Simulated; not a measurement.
# ZrTi2O6: a closer look at a trial structure

Aim: for this structure of ZrTi2O6, compute bands, density of states and charges, tighten the relaxation, compute its phonons and get its elastic tensor.

Method: DFT PBE, scalar-relativistic, plane waves, PAW.

1 further run of the same task is left out (set aside as unsound or not needed).

## 1. The starting structure

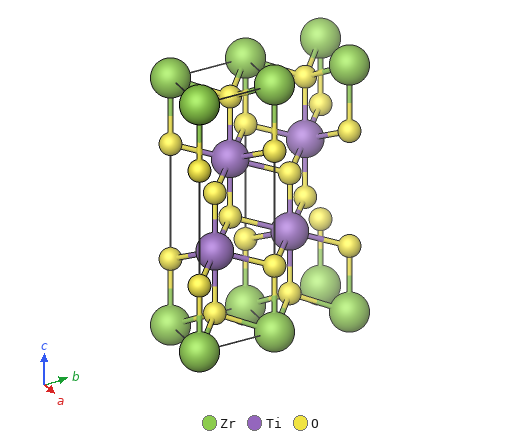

Start, viewed slightly off an axis; zirconium green, titanium purple, oxygen yellow. 1×2×1 cells are drawn. Atoms on the faces are drawn again on the opposite ones.

Coordinates:

```cif
data_structure
_symmetry_space_group_name_H-M 'P-3m1'
_symmetry_Int_Tables_number 164
_cell_length_a 3.5199
_cell_length_b 3.5199
_cell_length_c 8.3947
_cell_angle_alpha 90.000
_cell_angle_beta 90.000
_cell_angle_gamma 120.000
_cell_volume 90.07
loop_
_atom_site_label
_atom_site_type_symbol
_atom_site_symmetry_multiplicity
_atom_site_Wyckoff_symbol
_atom_site_fract_x
_atom_site_fract_y
_atom_site_fract_z
_atom_site_occupancy
Zr1 Zr 1 a 0.00000 0.00000 0.00000 1
Ti1 Ti 2 d 0.66667 0.33333 0.34427 1
O1 O 2 d 0.33333 0.66667 0.42039 1
O2 O 2 c 0.00000 0.00000 0.73248 1
O3 O 2 d 0.66667 0.33333 0.09307 1
```

The cell was relaxed beforehand at this level, from a generated guess; it is a trial structure. At a tolerance of 0.02 Å it has space group P-3m1 (No. 164); it has 10.01 Å³/atom, an uncorrected energy of -2.93 eV/atom over the elements.

## 2. Electronic structure at the relaxed geometry

Input file input.yaml:

```yaml
crystal:
  lattice:
    - [3.5198980072, 0.0, 0.0]
    - [-1.7599490036, 3.048321093, 0.0]
    - [0.0, 0.0, 8.3947148792]
  atoms:
    - { symbol: Zr, position: [0.0, 0.0, 0.0] }
    - { symbol: Ti, position: [0.6666666667, 0.3333333333, 0.3442700069] }
    - { symbol: Ti, position: [0.3333333333, 0.6666666667, 0.6557299931] }
    - { symbol: O, position: [0.3333333333, 0.6666666667, 0.420392986] }
    - { symbol: O, position: [0.0, 0.0, 0.732481488] }
    - { symbol: O, position: [0.6666666667, 0.3333333333, 0.0930676769] }
    - { symbol: O, position: [0.6666666667, 0.3333333333, 0.579607014] }
    - { symbol: O, position: [0.3333333333, 0.6666666667, 0.9069323231] }
    - { symbol: O, position: [0.0, 0.0, 0.267518512] }
basis:
  ecutwfc: 420
kpoints:
  mp_grid: { grid: [12, 12, 4] }
  band_path:
    path:
      - [[0.0, 0.0, 0.0], [0.5, 0.0, 0.0], [0.33333333, 0.33333333, 0.0], [0.0, 0.0, 0.0], [0.0, 0.0, 0.5], [0.5, 0.0, 0.5], [0.33333333, 0.33333333, 0.5], [0.0, 0.0, 0.5]]
      - [[0.5, 0.0, 0.5], [0.5, 0.0, 0.0]]
      - [[0.33333333, 0.33333333, 0.5], [0.33333333, 0.33333333, 0.0]]
    npoints: 14
hamiltonian:
  xc: pbe
scf:
  occupations: { method: gaussian, width: 0.02 }
  n_extra_bands: 22
output:
  forces: true
  stress: true
  eigenvalues: true
  populations: true
  dos: { projected: true, de: 0.02, nscf_kmesh: { grid: [18, 18, 6] } }
  bader: true
  write_density: true
  write_potential: true
  elf: true
  volumetric_format: npy
```

Command:

```console
$ dft run input.yaml --threads 1 --pin off --max-ram 2560MiB --backend cpu --events-out ev --progress --plain --runs-dir out
```

Log:

```text
Warning: RAYON_NUM_THREADS=1 ignored (pool sized by the plan → 1); use --threads N
scf.n_extra_bands = 22 over 36 filled bands (N_el = 72.0): the run solves 58 bands
Engine: dft, x86_64-unknown-linux-gnu
Pseudopotentials: kind: paw
Pseudopotential: Zr, paw, valence charge 12, recommended cutoff 420 eV (normal), Zr.paw
Pseudopotential: Ti, paw, valence charge 12, recommended cutoff 420 eV (normal), Ti.paw
Pseudopotential: O, paw, valence charge 6, recommended cutoff 420 eV (normal), O.paw
Functional definition: PBE
  parameter kappa = 0.804
  parameter beta = 0.06672455060314922
  exchange = pbe_x(kappa = kappa, mu = beta*pi^2/3)
  correlation = pbe_c(beta = beta)
Crystal: 9 atoms, lattice volume = 90.073 Å³
Basis set: ecut = 420 eV, 1739 PW (Γ), exchange–correlation on 48×48×120 points (8 copies of the dense FFT grid, shifted against one another)
Bands: 58, of which v1, the nominal top of the filled ones, is band 36 counted from 1 (35 counted from 0)
Symmetry: 12 space group operations
Space group: P-3m1 (ITA 164), of the structure as read, at distance tolerance 4.5e-5 Å
k-points: 69 of 576
Non-local potential: Zr, projectors of the file, l = 0: 3, l = 1: 2, l = 2: 2, l = 3: 2
Non-local potential: Ti, projectors of the file, l = 0: 3, l = 1: 2, l = 2: 3, l = 3: 1
Non-local potential: O, projectors of the file, l = 0: 2, l = 1: 2, l = 2: 1
PAW form: soft (Blöchl's): semilocal exchange-correlation on the pseudo side does not see the compensation charge
PAW one-centre angular grid: Zr, 590 points (default); XC on 64 Gauss nodes
PAW one-centre angular grid: Ti, 590 points (default); XC on 64 Gauss nodes
PAW one-centre angular grid: O, 110 points (default); XC on 64 Gauss nodes
Initial density: superposition of atomic densities (neutral atoms: chi_scale 0, normalization atom), corrected by the library's trained network
Initial wavefunctions: pseudopotential atomic-orbital guess
Functional: x = pbe(κ = 0.804, μ = 0.2195149727645171), c = pbe(β = 0.06672455060314922)
SCF iter   1: F=—  HF=-12599.333435 eV  |F-HF|=—  |Δ(HF+E_count)|=         —  Δρ=2.87e-3  dr2=6.47e-3  ethr=1.77e-3  ⟨swp⟩=5.1  Hψ=15023  notcnv=0  defer=456
preconditioner: auto → Resta (q_TF=auto, 2.628 Å⁻¹)  ε∞=4.3  [insulator: Δε(μ)=1.579 eV  Ē_g=15.805 eV  σ=0.020 eV  W_gap=1.00  n_scr=36 (ndim 8)  ℏωp=28.8 eV  f_vac=0.025  D(μ)=0.00/eV (n_scr^D=0)  ε∞_Penn≈4.3]
SCF iter   2: F=—  HF=-12599.334249 eV  |F-HF|=—  |Δ(HF+E_count)|=   8.14e-4  Δρ=1.64e-3  dr2=1.48e-3  ethr=8.99e-6  ⟨swp⟩=2.5  Hψ=7111  notcnv=0  defer=1229
SCF iter   3: F=—  HF=-12599.334759 eV  |F-HF|=—  |Δ(HF+E_count)|=   5.10e-4  Δρ=8.33e-4  dr2=5.23e-4  ethr=2.06e-6  ⟨swp⟩=2.0  Hψ=4294  notcnv=0  defer=1229
SCF iter   4: F=—  HF=-12599.334977 eV  |F-HF|=—  |Δ(HF+E_count)|=   2.18e-4  Δρ=4.66e-4  dr2=2.03e-4  ethr=7.27e-7  ⟨swp⟩=2.0  Hψ=4015  notcnv=0  defer=1229
SCF iter   5: F=—  HF=-12599.334968 eV  |F-HF|=—  |Δ(HF+E_count)|=   8.79e-6  Δρ=1.08e-4  dr2=7.95e-6  ethr=2.82e-7  ⟨swp⟩=2.0  Hψ=3952  notcnv=0  defer=1229
SCF iter   6: F=—  HF=-12599.335188 eV  |F-HF|=—  |Δ(HF+E_count)|=   2.20e-4  Δρ=5.72e-5  dr2=3.10e-6  ethr=1.10e-8  ⟨swp⟩=2.0  Hψ=5041  notcnv=0  defer=1229
SCF iter   7: F=—  HF=-12599.335188 eV  |F-HF|=—  |Δ(HF+E_count)|=   4.04e-7  Δρ=2.20e-5  dr2=4.41e-7  ethr=4.31e-9  ⟨swp⟩=2.0  Hψ=4089  notcnv=0  defer=1229
SCF iter   8: F=-12599.335189 eV  HF=-12599.335189 eV  |F-HF|=4.03e-8  |Δ(HF+E_count)|=   2.41e-7  Δρ=5.82e-6  dr2=3.26e-8  ethr=1.39e-10  ⟨swp⟩=14.0  Hψ=26645  notcnv=0
SCF 1 converged in 8 iterations: F = -12599.335189 eV  dr2 = 3.26e-8
NSCF: frozen V_eff on 129 k-points
NSCF: frozen V_eff on 202 k-points
SCF converged after 8 iterations
Free energy (F): -12599.335189 eV
Harris-Foulkes:  -12599.335189 eV  (|F-HF|=4.03e-8)
Internal energy: -12599.335189 eV  (E = F + TS)
E sigma→0 (E₀):  -12599.335189 eV
Fermi energy:    12.586457 eV
--- Per-component energies (eV) ---
  E_band       = -363.024539
  E_kinetic    = 1932.550933
  E_local      = -3868.798161  (includes V_loc(G=0)·N_el)
  E_nonlocal   = 368.603976
  E_hartree    = 1418.164424
  E_xc         = -805.223851
  E_vxc        = -1007.735565  (∫ρ·V_xc dr)
  E_paw        = -5989.586182  (= ΣΔE_a)
  E_vpaw       = -623.986740  (= ΣTr[D̂ρ^β])
  E_aug_tail   = 0.014761  (compensation charges beyond the density's cutoff)
  E_ewald      = -5655.061089
  E_smearing   = -0.000000  (= −TS)
  E_closure    = 0.000000  (closes the sum)
  Σ components = -12599.335189   (vs F -12599.335189, Δ=0.00e0)
--- Forces (eV/Å), atoms counted from 1 ---
  atom   1  Zr    -0.00000000    -0.00000000     0.00000000
  atom   2  Ti    -0.00000000     0.00000000     0.00008595
  atom   3  Ti     0.00000000    -0.00000000    -0.00008595
  atom   4  O      0.00000000    -0.00000000    -0.00011372
  atom   5  O      0.00000000    -0.00000000    -0.00332767
  atom   6  O     -0.00000000     0.00000000    -0.00706830
  atom   7  O      0.00000000     0.00000000     0.00011372
  atom   8  O      0.00000000     0.00000000     0.00706830
  atom   9  O      0.00000000     0.00000000     0.00332767
  max |Σ_I F_I| component: 1.62e-17 eV/Å
--- Stress (GPa, compression-positive) ---
       -0.029539       0.000000       0.000000
        0.000000      -0.029539      -0.000000
        0.000000      -0.000000      -0.033101
  P = ⅓ Tr σ = -0.0307 GPa (-0.307 kbar)
--- Band table (eV; the first three rows and the last of 69) ---
  k-point 0: bands = ["-45.7095", "-45.6937", "-36.6902", "-22.0298", "-21.8845", "-21.8181", "-21.8181", "-21.7953", "-21.7953", "-14.8697", "-14.5706", "-14.5706", "-7.2442", "-6.3401", "-6.0925", "-4.9565", "-4.6447", "-3.9143", "6.1632", "6.1632", "6.2533", "6.8070", "6.8070", "7.1809", "7.1809", "8.0365", "8.2594", "9.1845", "9.4817", "9.6688", "9.6688", "9.9162", "9.9162", "11.0197", "11.1129", "11.1129", "13.3713", "13.3713", "13.8370", "13.8370", "15.1706", "15.1706", "15.4706", "16.0969", "16.5965", "16.5965", "16.9767", "16.9767", "18.7516", "19.1786", "20.2658", "20.2658", "21.0495", "22.0891", "25.0784", "25.4053", "25.6898", "25.6898"]
  k-point 1: bands = ["-45.7095", "-45.6937", "-36.6902", "-22.0303", "-21.8840", "-21.8181", "-21.8181", "-21.7953", "-21.7953", "-14.8701", "-14.5706", "-14.5706", "-7.1606", "-6.5592", "-5.9791", "-4.9860", "-4.5179", "-3.9918", "6.2227", "6.2227", "6.4281", "6.6677", "6.6677", "7.2522", "7.2522", "7.5607", "8.5521", "8.9733", "9.6180", "9.6180", "9.8306", "10.0966", "10.0966", "10.8292", "10.9446", "10.9446", "13.4794", "13.4794", "13.7871", "13.7871", "15.1414", "15.1414", "15.4017", "16.3473", "16.6585", "16.6585", "16.9395", "16.9395", "18.7655", "19.3162", "20.2527", "20.2527", "20.7754", "21.8815", "25.1025", "25.6326", "25.9130", "25.9130"]
  k-point 2: bands = ["-45.7095", "-45.6937", "-36.6902", "-22.0308", "-21.8835", "-21.8181", "-21.8181", "-21.7953", "-21.7953", "-14.8704", "-14.5706", "-14.5706", "-7.0018", "-6.7980", "-5.9223", "-5.0005", "-4.3546", "-4.1199", "6.3329", "6.3329", "6.5001", "6.5001", "6.7843", "7.0667", "7.3011", "7.3011", "8.6911", "8.8480", "9.5935", "9.5935", "10.3219", "10.3372", "10.3372", "10.4046", "10.6948", "10.6948", "13.6182", "13.6182", "13.7053", "13.7053", "15.1084", "15.1084", "15.3645", "16.5892", "16.7538", "16.7538", "16.8692", "16.8692", "18.6506", "19.8168", "20.2277", "20.2398", "20.2398", "21.7089", "25.1469", "25.8200", "26.3706", "26.3706"]
  k-point 68: bands = ["-45.6913", "-45.6913", "-36.6431", "-21.9740", "-21.9740", "-21.9157", "-21.8771", "-21.8598", "-21.8598", "-15.0226", "-15.0226", "-14.7188", "-5.6108", "-5.6108", "-5.3171", "-5.3171", "-5.2465", "-4.9962", "6.2258", "6.4549", "6.4549", "6.7512", "6.7512", "7.1108", "8.1408", "8.1408", "8.5860", "8.9761", "8.9761", "9.3049", "10.2440", "10.2440", "10.5561", "10.6166", "11.1222", "11.1222", "13.9127", "13.9238", "13.9238", "13.9591", "15.0102", "15.1398", "15.1398", "15.4899", "15.5944", "15.5944", "16.6391", "16.6391", "18.4101", "18.4101", "18.4312", "23.0166", "23.0166", "23.3641", "26.4628", "26.4628", "26.9461", "28.1920"]
--- Löwdin populations: 9 sites ---
  site symbol       q [e]
     0     Zr     10.5434
     1     Ti     10.5936
     2     Ti     10.5936
     3      O      6.6384
     4      O      6.6795
     5      O      6.6816
     6      O      6.6384
     7      O      6.6816
     8      O      6.6795
  spilling = 0.003755 (of n_electrons = 72.000000)
--- Bader charges: 9 sites ---
  site symbol  charge [e]  shift [e]
     0     Zr      2.6211     0.0005
     1     Ti      2.2695     0.0008
     2     Ti      2.2695     0.0008
     3      O     -1.1228     0.0007
     4      O     -1.1721     0.0001
     5      O     -1.2851     0.0001
     6      O     -1.1228     0.0007
     7      O     -1.2851     0.0001
     8      O     -1.1721     0.0001
  estimated error of the sums over rays = 5.2e-4 e
```

It took 5.7 min on 1 thread of AMD EPYC, shared host; peak memory 0.87 GiB.

Site by site:

```
atom  Löwdin electrons  Bader charge (e)  Bader volume (Å³)
 Zr1             10.54             +2.62                9.8
 Ti2             10.59             +2.27                7.2
 Ti3             10.59             +2.27                7.2
  O4              6.64             -1.12               10.5
  O5              6.68             -1.17               11.1
  O6              6.68             -1.29               11.3
  O7              6.64             -1.12               10.5
  O8              6.68             -1.29               11.3
  O9              6.68             -1.17               11.1
```

The Löwdin counts miss 0.27 of the 72 electrons, which the atomic orbitals do not span, so they are no charges.

bands.tsv at the labelled points (eV, zero at the valence-band top; the bands nearest the gap):

| point | band 33 | band 34 | band 35 | band 36 | band 37 | band 38 | band 39 | band 40 |
| --- | --- | --- | --- | --- | --- | --- | --- | --- |
| Γ | -1.88 | -0.78 | -0.69 | -0.69 | 1.57 | 1.57 | 2.04 | 2.04 |
| M | -1.64 | -1.61 | -1.55 | 0.00 | 1.75 | 2.02 | 2.13 | 2.18 |
| K | -1.46 | -0.82 | -0.63 | -0.63 | 1.97 | 2.11 | 2.11 | 2.26 |
| Γ | -1.88 | -0.78 | -0.69 | -0.69 | 1.57 | 1.57 | 2.04 | 2.04 |
| A | -1.46 | -1.40 | -1.11 | -1.11 | 1.82 | 1.82 | 1.90 | 1.90 |
| L | -1.66 | -1.64 | -0.77 | -0.53 | 1.73 | 2.00 | 2.05 | 2.23 |
| H | -1.24 | -1.19 | -0.68 | -0.68 | 2.11 | 2.12 | 2.12 | 2.16 |
| A | -1.46 | -1.40 | -1.11 | -1.11 | 1.82 | 1.82 | 1.90 | 1.90 |
| L | -1.66 | -1.64 | -0.77 | -0.53 | 1.73 | 2.00 | 2.05 | 2.23 |
| M | -1.64 | -1.61 | -1.55 | 0.00 | 1.75 | 2.02 | 2.13 | 2.18 |
| H | -1.24 | -1.19 | -0.68 | -0.68 | 2.11 | 2.12 | 2.12 | 2.16 |
| K | -1.46 | -0.82 | -0.63 | -0.63 | 1.97 | 2.11 | 2.11 | 2.26 |

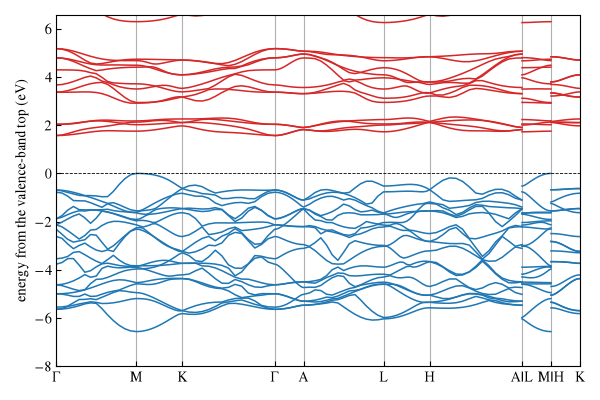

Bands along the path; filled bands blue, empty bands red. Deeper bands lie below the window drawn.

Counts of states by energy window (eV from the valence-band top), total and by projection:

```csv
from,to,total,Zr 4d,Ti 3d,O 2p
-6,-5,5.77,0.57,0.84,4.14
-5,-4,7.41,0.47,0.94,5.68
-4,-3,5.10,0.20,0.48,4.11
-3,-2,5.65,0.20,0.47,4.75
-2,-1,8.43,0.22,0.93,7.05
-1,0,3.08,0.04,0.17,2.81
0,1,0.00,0.00,0.00,0.00
1,2,3.13,0.04,2.92,0.14
2,3,5.25,0.07,4.44,0.60
3,4,7.42,2.43,3.42,1.09
4,5,7.99,1.12,4.31,2.17
5,6,0.20,0.01,0.12,0.07
6,7,3.36,2.20,0.08,0.66
```

A further 37 or so states lie below the table's range.

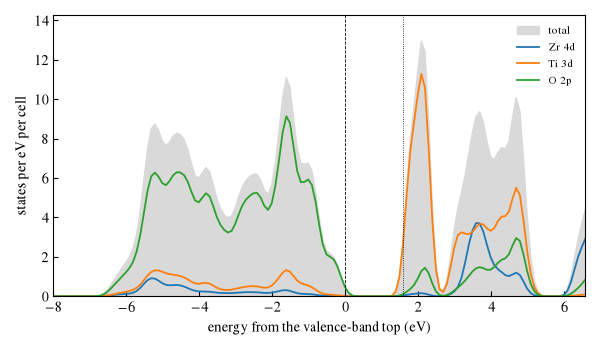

Total and projected density of states, smoothed over about 0.40 eV. The dotted line marks the lowest empty level found on the path.

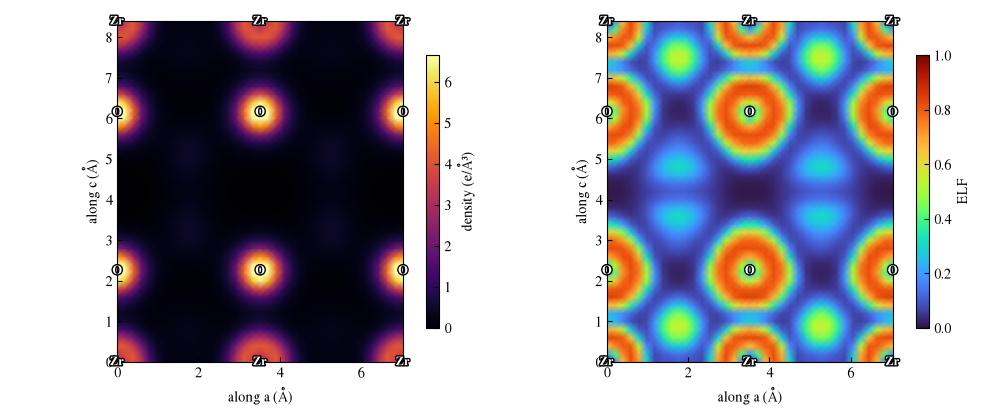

Density (left) and ELF (right) in a lattice plane of the grid's cell (edges 3.52 and 8.39 Å, at 0.000 of the third edge), which holds Zr and O. Only atoms in the plane are labelled; the density scale stops at 6.65 e/Å³. Both are smooth fields of the valence electrons: close to the nuclei they are not physical.

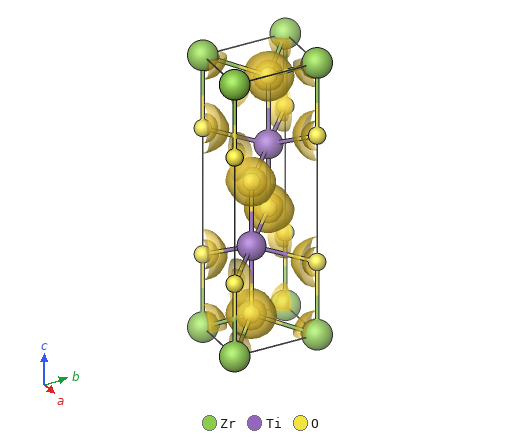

Surface of ELF = 0.78, drawn in one cell.

Outside the cores ELF peaks at 0.85 in the shell around O, 0.6 Å from O; 0.84 on the O–Ti line, 0.7 Å from O.

## 3. Tight relaxation for the response runs, on the response runs' mesh and smearing

Input file input.yaml:

```yaml
crystal:
  lattice:
    - [3.5198980072, 0.0, 0.0]
    - [-1.7599490036, 3.048321093, 0.0]
    - [0.0, 0.0, 8.3947148792]
  atoms:
    - { symbol: Zr, position: [0.0, 0.0, 0.0] }
    - { symbol: Ti, position: [0.6666666667, 0.3333333333, 0.3442700069] }
    - { symbol: Ti, position: [0.3333333333, 0.6666666667, 0.6557299931] }
    - { symbol: O, position: [0.3333333333, 0.6666666667, 0.420392986] }
    - { symbol: O, position: [0.0, 0.0, 0.732481488] }
    - { symbol: O, position: [0.6666666667, 0.3333333333, 0.0930676769] }
    - { symbol: O, position: [0.6666666667, 0.3333333333, 0.579607014] }
    - { symbol: O, position: [0.3333333333, 0.6666666667, 0.9069323231] }
    - { symbol: O, position: [0.0, 0.0, 0.267518512] }
basis:
  ecutwfc: 420
kpoints:
  mp_grid: { grid: [12, 12, 4] }
hamiltonian:
  xc: pbe
scf:
  occupations: { method: fixed }
output:
  forces: true
  stress: true
  eigenvalues: true
relax:
  adjacent_minimum: "off"
  f_tol: 0.001
  max_steps: 60
  cell: { stress_tol: 0.01 }
```

Command:

```console
$ dft run input.yaml --threads 1 --pin off --max-ram 2560MiB --backend cpu --events-out ev --progress --plain --runs-dir out
```

Log (excerpt; [...] marks lines left out):

```text
Warning: RAYON_NUM_THREADS=1 ignored (pool sized by the plan → 1); use --threads N
[...]
[... 5 set-up lines as earlier in the session ...]
[...]
Crystal: 9 atoms, lattice volume = 90.073 Å³
Basis set: ecut = 420 eV, 1739 PW (Γ), exchange–correlation on 48×48×120 points (8 copies of the dense FFT grid, shifted against one another)
Bands: 45, of which v1, the nominal top of the filled ones, is band 36 counted from 1 (35 counted from 0)
[... 2 set-up lines as earlier in the session ...]
k-points: 69 of 576
[...]
  cell:  # Å, volume = 90.0630 Å³
    - [3.519923766274492, -8.065606797522988e-34, -1.6037209507083874e-20]
    - [-1.759961883137246, 3.0483434009783092, 8.018604753540584e-21]
    - [-3.8247642685617047e-20, -4.117688694302299e-33, 8.393619933208893]
  atoms:
    - { symbol: Zr, position: [4.748791721627517e-36, -4.680001647150191e-36, -1.8834804885698576e-21] }
    - { symbol: Ti, position: [0.6666666666666665, 0.33333333333333337, 0.344263900710252] }
    - { symbol: Ti, position: [0.33333333333333337, 0.6666666666666667, 0.6557360992897479] }
    - { symbol: O, position: [0.33333333333333337, 0.6666666666666667, 0.42038027293464675] }
    - { symbol: O, position: [-2.5039406572729513e-21, -4.6800016471501385e-36, 0.7324531180097711] }
    - { symbol: O, position: [0.6666666666666665, 0.33333333333333337, 0.09301715560611651] }
    - { symbol: O, position: [0.6666666666666665, 0.33333333333333337, 0.5796197270653533] }
    - { symbol: O, position: [0.33333333333333337, 0.6666666666666667, 0.9069828443938834] }
    - { symbol: O, position: [2.503940657272978e-21, 1.638000576502557e-35, 0.2675468819902288] }
```

Wall time 2.5 min (1 thread of AMD EPYC, shared host); peak memory 0.58 GiB.

Step by step:

| step | E - E(step 1) (eV/cell) | largest force component (eV/Å) | pressure (GPa) | volume (Å³) |
| --- | --- | --- | --- | --- |
| 1 | 0.0000 | 0.0071 | -0.03 | 90.07 |
| 2 | -0.0001 | 0.0021 | 0.00 | 90.06 |
| 3 | -0.0001 | 0.0010 | 0.00 | 90.06 |
| 4 | 0.0000 | 0.0010 | 0.00 | 90.06 |

Step 1 is the start. Step 4 repeats the geometry before it on a plane-wave basis chosen anew for that cell, so its energy need not be comparable with the rows above.

|  | before | after | change |
| --- | --- | --- | --- |
| a (Å) | 3.520 | 3.520 | 0.0 % |
| b (Å) | 3.520 | 3.520 | 0.0 % |
| c (Å) | 8.395 | 8.394 | 0.0 % |
| volume (Å³/atom) | 10.01 | 10.01 | 0.0 % |
| shortest distance (Å) | 1.976 | 1.975 | 0.0 % |
| space group (0.01 Å) | P-3m1 | P-3m1 | same |

Forces and stress were held to the start's 12 operations: a distortion of lower symmetry was not tested.

(Part 1 of 2 ends here.)
